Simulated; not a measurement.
# ZnS: biaxial against axial strain, part 2 of 2

The task, for ZnS: strain the cell in the xy plane and along z independently.

DFT r2SCAN, scalar-relativistic, plane waves, PAW. The steps go on from the part before.

### Step 16. Point p = -0.040, q = 0.080

File input.yaml:

```yaml
crystal:
  lattice:
    - [3.6585588303, 0.0, 0.0]
    - [-1.8292794152, 3.1684048883, 0.0]
    - [0.0, 0.0, 6.73272]
  atoms:
    - { symbol: Zn, position: [0.3333333333, 0.6666666667, 0.0] }
    - { symbol: Zn, position: [0.6666666667, 0.3333333333, 0.5] }
    - { symbol: S, position: [0.3333333333, 0.6666666667, 0.385] }
    - { symbol: S, position: [0.6666666667, 0.3333333333, 0.885] }
basis:
  ecutwfc: 500
kpoints:
  mp_grid: { grid: [6, 6, 4] }
hamiltonian:
  xc: r2scan
scf:
  occupations: { method: gaussian, width: 0.05 }
output:
  forces: true
  stress: true
  eigenvalues: true
```

Started as:

```bash
$ dft run input.yaml --threads 1 --pin off --max-ram 2560MiB --backend cpu --events-out ev --progress --plain --runs-dir out
```

Standard output, shortened:

```text
[...]
SCF converged after 7 iterations
Free energy (F): -8466.515003 eV
[...]
E sigma→0 (E₀):  -8466.515003 eV
Fermi energy:    7.032937 eV
[...]
--- Forces (eV/Å), atoms counted from 1 ---
  atom   1  Zn     0.00000000    -0.00000000     0.65682964
  atom   2  Zn    -0.00000000     0.00000000     0.65682964
  atom   3  S      0.00000000    -0.00000000    -0.65687076
  atom   4  S     -0.00000000     0.00000000    -0.65687076
[...]
--- Stress (GPa, compression-positive) ---
        8.416659       0.000000       0.000000
        0.000000       8.416659       0.000000
        0.000000       0.000000      -7.297428
  P = ⅓ Tr σ = 3.1786 GPa (31.786 kbar)
--- Band table (eV; the first three rows and the last of 21) ---
[... band rows left out ...]
[...]
```

It took 3.9 s on 1 thread of Intel Xeon 6975P-C (Granite Rapids), shared host; peak memory 0.52 GiB.

### Step 17. Point p = 0.000, q = -0.040

input.yaml: that of step 16 with these lines changed.

```diff
@@ -2,5 +2,5 @@
   lattice:
-    - [3.6585588303, 0.0, 0.0]
-    - [-1.8292794152, 3.1684048883, 0.0]
-    - [0.0, 0.0, 6.73272]
+    - [3.8109987816, 0.0, 0.0]
+    - [-1.9054993908, 3.3004217586, 0.0]
+    - [0.0, 0.0, 5.98464]
   atoms:
```

Started as:

```bash
$ dft run input.yaml --threads 1 --pin off --max-ram 2560MiB --backend cpu --events-out ev --progress --plain --runs-dir out
```

Standard output, shortened:

```text
[...]
SCF converged after 7 iterations
Free energy (F): -8466.822587 eV
[...]
E sigma→0 (E₀):  -8466.822587 eV
Fermi energy:    7.688093 eV
[...]
--- Forces (eV/Å), atoms counted from 1 ---
  atom   1  Zn     0.00000000     0.00000000     0.06836126
  atom   2  Zn    -0.00000000    -0.00000000     0.06836126
  atom   3  S      0.00000000     0.00000000    -0.06837947
  atom   4  S     -0.00000000    -0.00000000    -0.06837947
[...]
--- Stress (GPa, compression-positive) ---
        2.148194       0.000000      -0.000000
        0.000000       2.148194       0.000000
       -0.000000       0.000000       6.179456
  P = ⅓ Tr σ = 3.4919 GPa (34.919 kbar)
--- Band table (eV; the first three rows and the last of 21) ---
[... band rows left out ...]
[...]
```

It took 3.9 s on 1 thread of Intel Xeon 6975P-C (Granite Rapids), shared host; peak memory 0.53 GiB.

### Step 18. Point p = 0.000, q = 0.040

input.yaml: that of step 17 with these lines changed.

```diff
@@ -4,3 +4,3 @@
     - [-1.9054993908, 3.3004217586, 0.0]
-    - [0.0, 0.0, 5.98464]
+    - [0.0, 0.0, 6.48336]
   atoms:
```

Started as:

```bash
$ dft run input.yaml --threads 1 --pin off --max-ram 2560MiB --backend cpu --events-out ev --progress --plain --runs-dir out
```

Standard output, shortened:

```text
Warning: RAYON_NUM_THREADS=1 ignored (pool sized by the plan → 1); use --threads N
[...]
[... 4 set-up lines as earlier in the session ...]
[...]
Crystal: 4 atoms, lattice volume = 81.547 Å³
[...]
  atom   1  Zn     0.00000000     0.00000000     0.37340909
  atom   2  Zn     0.00000000    -0.00000000     0.37340909
  atom   3  S      0.00000000     0.00000000    -0.37343280
  atom   4  S     -0.00000000     0.00000000    -0.37343280
[...]
--- Stress (GPa, compression-positive) ---
       -0.371145       0.000000      -0.000000
        0.000000      -0.371145       0.000000
       -0.000000       0.000000      -5.951121
  P = ⅓ Tr σ = -2.2311 GPa (-22.311 kbar)
--- Band table (eV; the first three rows and the last of 21) ---
[... band rows left out ...]
[...]
```

Run time: 4 s. Hardware: 1 thread of Intel Xeon 6975P-C (Granite Rapids), shared host; peak memory 0.56 GiB.

### Step 19. p = 0.040, q = -0.080

input.yaml: that of step 18 with these lines changed.

```diff
@@ -2,5 +2,5 @@
   lattice:
-    - [3.8109987816, 0.0, 0.0]
-    - [-1.9054993908, 3.3004217586, 0.0]
-    - [0.0, 0.0, 6.48336]
+    - [3.9634387328, 0.0, 0.0]
+    - [-1.9817193664, 3.432438629, 0.0]
+    - [0.0, 0.0, 5.73528]
   atoms:
@@ -22 +22,5 @@
   eigenvalues: true
+  write_density: true
+  write_potential: true
+  elf: true
+  volumetric_format: npy
```

Started as:

```bash
$ dft run input.yaml --threads 1 --pin off --max-ram 2560MiB --backend cpu --events-out ev --progress --plain --runs-dir out
```

Standard output, shortened:

```text
[...]
SCF converged after 7 iterations
Free energy (F): -8466.583259 eV
[...]
E sigma→0 (E₀):  -8466.583259 eV
Fermi energy:    7.030217 eV
[...]
--- Forces (eV/Å), atoms counted from 1 ---
  atom   1  Zn    -0.00000000     0.00000000    -0.71218654
  atom   2  Zn    -0.00000000    -0.00000000    -0.71218654
  atom   3  S      0.00000000     0.00000000     0.71217189
  atom   4  S      0.00000000    -0.00000000     0.71217189
[...]
--- Stress (GPa, compression-positive) ---
       -4.121002       0.000000      -0.000000
        0.000000      -4.121002       0.000000
       -0.000000      -0.000000      13.045574
  P = ⅓ Tr σ = 1.6012 GPa (16.012 kbar)
--- Band table (eV; the first three rows and the last of 21) ---
[... band rows left out ...]
[...]
```

Wall time 5.1 s (1 thread of Intel Xeon 6975P-C (Granite Rapids), shared host); peak memory 0.52 GiB.

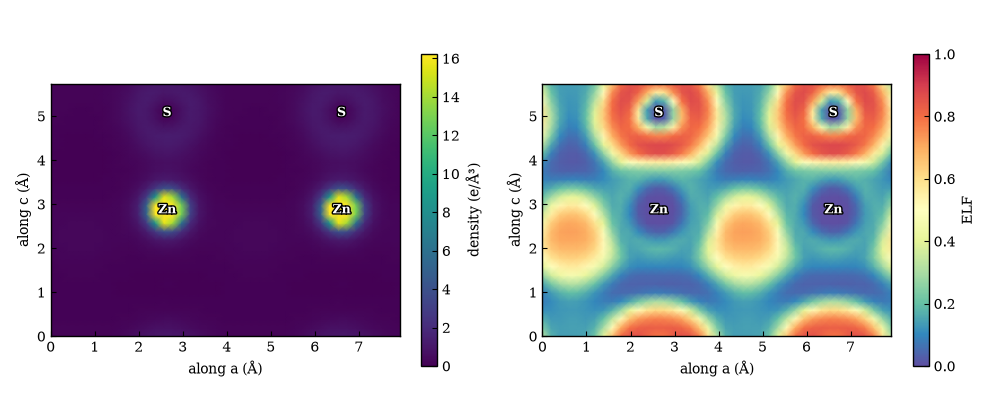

Density (left) and ELF (right) in a lattice plane of the grid's cell (edges 3.96 and 5.74 Å, at 0.333 of the third edge), which holds Zn and S. Only atoms in the plane are labelled; the density scale stops at 16.23 e/Å³. Both are smooth fields of the valence electrons: close to the nuclei they are not physical.

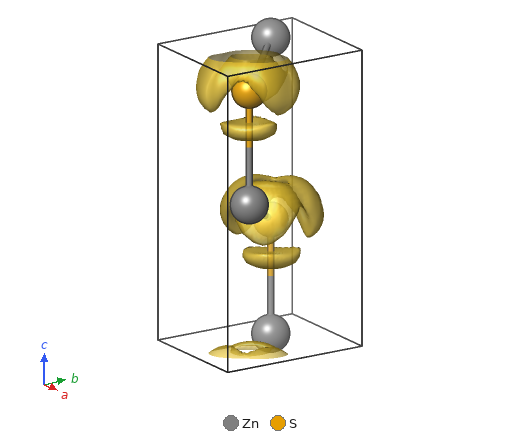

Surface of ELF = 0.84, drawn in one cell.

Maxima of ELF outside the ion cores: 0.90 on the S–Zn line, 0.8 Å from S.

### Step 20. At p = 0.040, q = 0.000

input.yaml: that of step 19 with these lines changed.

```diff
@@ -4,3 +4,3 @@
     - [-1.9817193664, 3.432438629, 0.0]
-    - [0.0, 0.0, 5.73528]
+    - [0.0, 0.0, 6.234]
   atoms:
@@ -22,5 +22 @@
   eigenvalues: true
-  write_density: true
-  write_potential: true
-  elf: true
-  volumetric_format: npy
```

Started as:

```bash
$ dft run input.yaml --threads 1 --pin off --max-ram 2560MiB --backend cpu --events-out ev --progress --plain --runs-dir out
```

Standard output, shortened:

```text
Warning: RAYON_NUM_THREADS=1 ignored (pool sized by the plan → 1); use --threads N
[...]
[... 4 set-up lines as earlier in the session ...]
[...]
Crystal: 4 atoms, lattice volume = 84.809 Å³
[...]
  atom   1  Zn     0.00000000     0.00000000     0.11741174
  atom   2  Zn    -0.00000000     0.00000000     0.11741174
  atom   3  S     -0.00000000     0.00000000    -0.11742715
  atom   4  S     -0.00000000     0.00000000    -0.11742715
[...]
--- Stress (GPa, compression-positive) ---
       -6.187222       0.000000       0.000000
        0.000000      -6.187222       0.000000
        0.000000      -0.000000      -3.176498
  P = ⅓ Tr σ = -5.1836 GPa (-51.836 kbar)
--- Band table (eV; the first three rows and the last of 21) ---
[... band rows left out ...]
[...]
```

Run time: 4.2 s. Hardware: 1 thread of Intel Xeon 6975P-C (Granite Rapids), shared host; peak memory 0.55 GiB.

### Step 21. At p = 0.040, q = 0.080

input.yaml: that of step 20 with these lines changed.

```diff
@@ -4,3 +4,3 @@
     - [-1.9817193664, 3.432438629, 0.0]
-    - [0.0, 0.0, 6.234]
+    - [0.0, 0.0, 6.73272]
   atoms:
```

Started as:

```bash
$ dft run input.yaml --threads 1 --pin off --max-ram 2560MiB --backend cpu --events-out ev --progress --plain --runs-dir out
```

Standard output, shortened:

```text
[...]
SCF converged after 7 iterations
Free energy (F): -8466.445143 eV
[...]
E sigma→0 (E₀):  -8466.445143 eV
Fermi energy:    4.779724 eV
[...]
--- Forces (eV/Å), atoms counted from 1 ---
  atom   1  Zn    -0.00000000     0.00000000     0.13527976
  atom   2  Zn    -0.00000000    -0.00000000     0.13527976
  atom   3  S     -0.00000000     0.00000000    -0.13531928
  atom   4  S      0.00000000    -0.00000000    -0.13531928
[...]
--- Stress (GPa, compression-positive) ---
       -7.416708       0.000000      -0.000000
        0.000000      -7.416708       0.000000
       -0.000000       0.000000      -9.981053
  P = ⅓ Tr σ = -8.2715 GPa (-82.715 kbar)
--- Band table (eV; the first three rows and the last of 21) ---
[... band rows left out ...]
[...]
```

Run time: 4.5 s. Hardware: 1 thread of Intel Xeon 6975P-C (Granite Rapids), shared host; peak memory 0.56 GiB.

### Step 22. Point p = 0.080, q = -0.040

input.yaml: that of step 21 with these lines changed.

```diff
@@ -2,5 +2,5 @@
   lattice:
-    - [3.9634387328, 0.0, 0.0]
-    - [-1.9817193664, 3.432438629, 0.0]
-    - [0.0, 0.0, 6.73272]
+    - [4.1158786841, 0.0, 0.0]
+    - [-2.057939342, 3.5644554993, 0.0]
+    - [0.0, 0.0, 5.98464]
   atoms:
```

Started as:

```bash
$ dft run input.yaml --threads 1 --pin off --max-ram 2560MiB --backend cpu --events-out ev --progress --plain --runs-dir out
```

Standard output, shortened:

```text
[...]
SCF converged after 7 iterations
Free energy (F): -8466.441743 eV
[...]
E sigma→0 (E₀):  -8466.441743 eV
Fermi energy:    5.385835 eV
[...]
--- Forces (eV/Å), atoms counted from 1 ---
  atom   1  Zn    -0.00000000     0.00000000    -0.23953793
  atom   2  Zn     0.00000000    -0.00000000    -0.23953793
  atom   3  S      0.00000000     0.00000000     0.23952405
  atom   4  S      0.00000000    -0.00000000     0.23952405
[...]
--- Stress (GPa, compression-positive) ---
       -9.728658      -0.000000      -0.000000
       -0.000000      -9.728658      -0.000000
       -0.000000      -0.000000       1.033424
  P = ⅓ Tr σ = -6.1413 GPa (-61.413 kbar)
--- Band table (eV; the first three rows and the last of 21) ---
[... band rows left out ...]
[...]
```

It took 5.2 s on 1 thread of Intel Xeon 6975P-C (Granite Rapids), shared host; peak memory 0.56 GiB.

### Step 23. At p = 0.080, q = 0.040

input.yaml: that of step 22 with these lines changed.

```diff
@@ -4,3 +4,3 @@
     - [-2.057939342, 3.5644554993, 0.0]
-    - [0.0, 0.0, 5.98464]
+    - [0.0, 0.0, 6.48336]
   atoms:
```

Started as:

```bash
$ dft run input.yaml --threads 1 --pin off --max-ram 2560MiB --backend cpu --events-out ev --progress --plain --runs-dir out
```

Standard output, shortened:

```text
[...]
SCF converged after 7 iterations
Free energy (F): -8466.242915 eV
[...]
E sigma→0 (E₀):  -8466.242915 eV
Fermi energy:    4.330656 eV
[...]
--- Forces (eV/Å), atoms counted from 1 ---
  atom   1  Zn    -0.00000000    -0.00000000     0.14284978
  atom   2  Zn     0.00000000     0.00000000     0.14284978
  atom   3  S     -0.00000000    -0.00000000    -0.14286368
  atom   4  S      0.00000000     0.00000000    -0.14286368
[...]
--- Stress (GPa, compression-positive) ---
      -10.732676       0.000000      -0.000000
       -0.000000     -10.732676       0.000000
       -0.000000       0.000000      -8.372883
  P = ⅓ Tr σ = -9.9461 GPa (-99.461 kbar)
--- Band table (eV; the first three rows and the last of 21) ---
[... band rows left out ...]
[...]
```

It took 4.4 s on 1 thread of Intel Xeon 6975P-C (Granite Rapids), shared host; peak memory 0.58 GiB.

### Step 24. Point p = -0.040, q = -0.040

input.yaml: that of step 23 with these lines changed.

```diff
@@ -2,5 +2,5 @@
   lattice:
-    - [4.1158786841, 0.0, 0.0]
-    - [-2.057939342, 3.5644554993, 0.0]
-    - [0.0, 0.0, 6.48336]
+    - [3.6585588303, 0.0, 0.0]
+    - [-1.8292794152, 3.1684048883, 0.0]
+    - [0.0, 0.0, 5.98464]
   atoms:
```

Started as:

```bash
$ dft run input.yaml --threads 1 --pin off --max-ram 2560MiB --backend cpu --events-out ev --progress --plain --runs-dir out
```

Standard output, shortened:

```text
[...]
SCF converged after 7 iterations
Free energy (F): -8466.541956 eV
[...]
E sigma→0 (E₀):  -8466.541956 eV
Fermi energy:    9.028041 eV
[...]
--- Forces (eV/Å), atoms counted from 1 ---
  atom   1  Zn     0.00000000     0.00000000     0.49302552
  atom   2  Zn    -0.00000000    -0.00000000     0.49302552
  atom   3  S      0.00000000     0.00000000    -0.49304425
[...]
--- Stress (GPa, compression-positive) ---
       14.070290       0.000000      -0.000000
        0.000000      14.070290      -0.000000
       -0.000000      -0.000000       9.916116
  P = ⅓ Tr σ = 12.6856 GPa (126.856 kbar)
--- Band table (eV; the first three rows and the last of 21) ---
  k-point 0: bands = ["-7.3918", "-6.1997", "0.1985", "0.1985", "0.2829", "0.2829", "0.2957", "0.8776", "0.8776", "0.9658", "0.9894", "0.9894", "1.3521", "6.2602", "6.2602", "7.2887", "7.3182", "7.3182", "10.7374", "11.0259", "13.9278", "13.9278"]
[...]
```

Wall time 3.5 s (1 thread of Intel Xeon 6975P-C (Granite Rapids), shared host); peak memory 0.49 GiB.

### Step 25. At p = -0.040, q = 0.040

input.yaml: that of step 24 with these lines changed.

```diff
@@ -4,3 +4,3 @@
     - [-1.8292794152, 3.1684048883, 0.0]
-    - [0.0, 0.0, 5.98464]
+    - [0.0, 0.0, 6.48336]
   atoms:
```

Started as:

```bash
$ dft run input.yaml --threads 1 --pin off --max-ram 2560MiB --backend cpu --events-out ev --progress --plain --runs-dir out
```

Standard output, shortened:

```text
Warning: RAYON_NUM_THREADS=1 ignored (pool sized by the plan → 1); use --threads N
[...]
[... 4 set-up lines as earlier in the session ...]
[...]
Crystal: 4 atoms, lattice volume = 75.154 Å³
[...]
  atom   1  Zn    -0.00000000    -0.00000000     0.75165869
  atom   2  Zn     0.00000000     0.00000000     0.75165869
  atom   3  S      0.00000000    -0.00000000    -0.75167859
  atom   4  S      0.00000000     0.00000000    -0.75167859
[...]
--- Stress (GPa, compression-positive) ---
       10.046273      -0.000000       0.000000
        0.000000      10.046273       0.000000
        0.000000      -0.000000      -3.819308
  P = ⅓ Tr σ = 5.4244 GPa (54.244 kbar)
--- Band table (eV; the first three rows and the last of 21) ---
[... band rows left out ...]
[...]
```

It took 3.6 s on 1 thread of Intel Xeon 6975P-C (Granite Rapids), shared host; peak memory 0.51 GiB.

### Step 26. p = 0.040, q = -0.040

input.yaml: that of step 25 with these lines changed.

```diff
@@ -2,5 +2,5 @@
   lattice:
-    - [3.6585588303, 0.0, 0.0]
-    - [-1.8292794152, 3.1684048883, 0.0]
-    - [0.0, 0.0, 6.48336]
+    - [3.9634387328, 0.0, 0.0]
+    - [-1.9817193664, 3.432438629, 0.0]
+    - [0.0, 0.0, 5.98464]
   atoms:
```

Started as:

```bash
$ dft run input.yaml --threads 1 --pin off --max-ram 2560MiB --backend cpu --events-out ev --progress --plain --runs-dir out
```

Standard output, shortened:

```text
[...]
SCF converged after 7 iterations
Free energy (F): -8466.749702 eV
[...]
E sigma→0 (E₀):  -8466.749702 eV
Fermi energy:    6.478360 eV
[...]
--- Forces (eV/Å), atoms counted from 1 ---
  atom   1  Zn     0.00000000     0.00000000    -0.15345479
  atom   2  Zn     0.00000000    -0.00000000    -0.15345479
  atom   3  S      0.00000000     0.00000000     0.15343549
  atom   4  S      0.00000000    -0.00000000     0.15343549
[...]
--- Stress (GPa, compression-positive) ---
       -5.295694       0.000000      -0.000000
        0.000000      -5.295694       0.000000
       -0.000000       0.000000       3.313504
  P = ⅓ Tr σ = -2.4260 GPa (-24.260 kbar)
--- Band table (eV; the first three rows and the last of 21) ---
[... band rows left out ...]
[...]
```

Run time: 4.1 s. Hardware: 1 thread of Intel Xeon 6975P-C (Granite Rapids), shared host; peak memory 0.53 GiB.

### Step 27. Point p = 0.040, q = 0.040

input.yaml: that of step 26 with these lines changed.

```diff
@@ -4,3 +4,3 @@
     - [-1.9817193664, 3.432438629, 0.0]
-    - [0.0, 0.0, 5.98464]
+    - [0.0, 0.0, 6.48336]
   atoms:
```

Started as:

```bash
$ dft run input.yaml --threads 1 --pin off --max-ram 2560MiB --backend cpu --events-out ev --progress --plain --runs-dir out
```

Standard output, shortened:

```text
[...]
SCF converged after 7 iterations
Free energy (F): -8466.631271 eV
[...]
E sigma→0 (E₀):  -8466.631271 eV
Fermi energy:    5.290082 eV
[...]
--- Forces (eV/Å), atoms counted from 1 ---
  atom   1  Zn     0.00000000    -0.00000000     0.19236580
  atom   2  Zn    -0.00000000     0.00000000     0.19236580
  atom   3  S      0.00000000     0.00000000    -0.19239514
  atom   4  S     -0.00000000     0.00000000    -0.19239514
[...]
--- Stress (GPa, compression-positive) ---
       -6.877540       0.000000       0.000000
        0.000000      -6.877540       0.000000
        0.000000       0.000000      -7.379993
  P = ⅓ Tr σ = -7.0450 GPa (-70.450 kbar)
--- Band table (eV; the first three rows and the last of 21) ---
[... band rows left out ...]
[...]
```

Run time: 4.2 s. Hardware: 1 thread of Intel Xeon 6975P-C (Granite Rapids), shared host; peak memory 0.55 GiB.

### Step 28. The scan collected

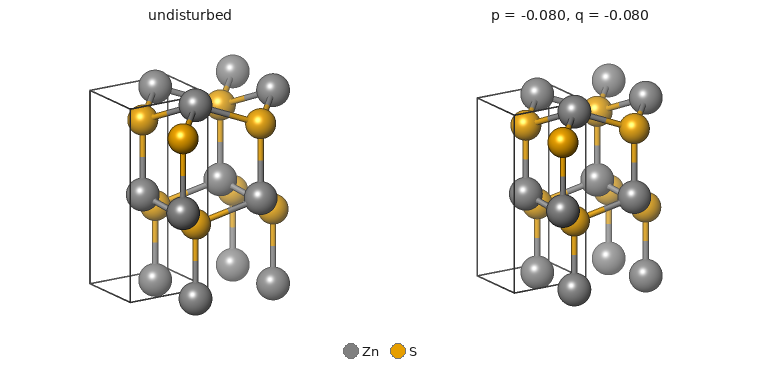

The undisturbed cell and the costliest point of the scan, at one scale, with neighbouring cells.

Energy above the undisturbed cell in meV/atom; points alike by symmetry are filled in, and a dash was not computed:

```
 p \ q  -0.080  -0.040  0.000  0.040  0.080
-0.080   370.1   281.0  239.4  229.7  240.8
-0.040   152.0    81.2   56.4   62.3   87.9
 0.000    66.4    11.0    0.0   18.3   55.4
 0.040    70.9    29.3   30.1   58.9  105.4
 0.080   135.1   106.3  117.9  156.0  210.7
```

Pressure in GPa:

```
 p \ q  -0.080  -0.040  0.000  0.040  0.080
-0.080    34.0    26.8   21.4   17.3   14.2
-0.040    18.5    12.7    8.5    5.4    3.2
 0.000     8.3     3.5    0.1   -2.2   -3.9
 0.040     1.6    -2.4   -5.2   -7.0   -8.3
 0.080    -2.7    -6.1   -8.4   -9.9  -10.9
```

Gap on the mesh in eV:

```csv
p \ q,-0.080,-0.040,0.000,0.040,0.080
-0.080,3.55,3.61,3.12,2.65,2.23
-0.040,3.32,3.42,3.08,2.73,2.39
0.000,2.84,2.95,2.82,2.56,2.30
0.040,2.49,2.51,2.37,2.25,2.08
0.080,2.24,2.16,1.99,1.85,1.74
```

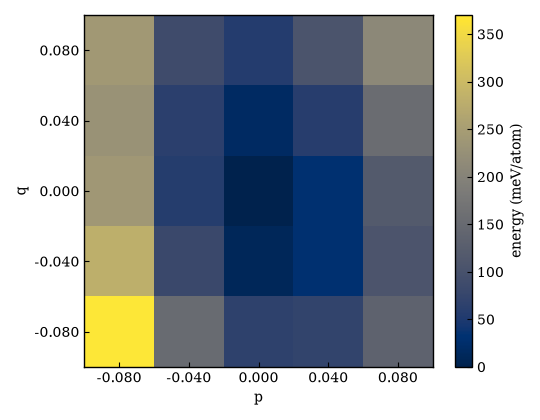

The energy map; blank cells were not computed.

### Step 29. Outcome

The summary covers parts 1 to 2.

| quantity | value |
| --- | --- |
| highest point | 370.1 meV/atom at (p, q) = (-0.080, -0.080) |
| lowest point away from the origin | 11.0 meV/atom at (0.000, -0.040) |

In words: The undisturbed cell is the lowest computed point. At |p| = |q| = 0.080, points where p and q have the same sign cost 290.4 meV/atom on average, those of opposite sign 188.0: stretching in the plane is cheaper with a contraction along z. The gap on the mesh runs from 1.74 to 3.61 eV over the map.
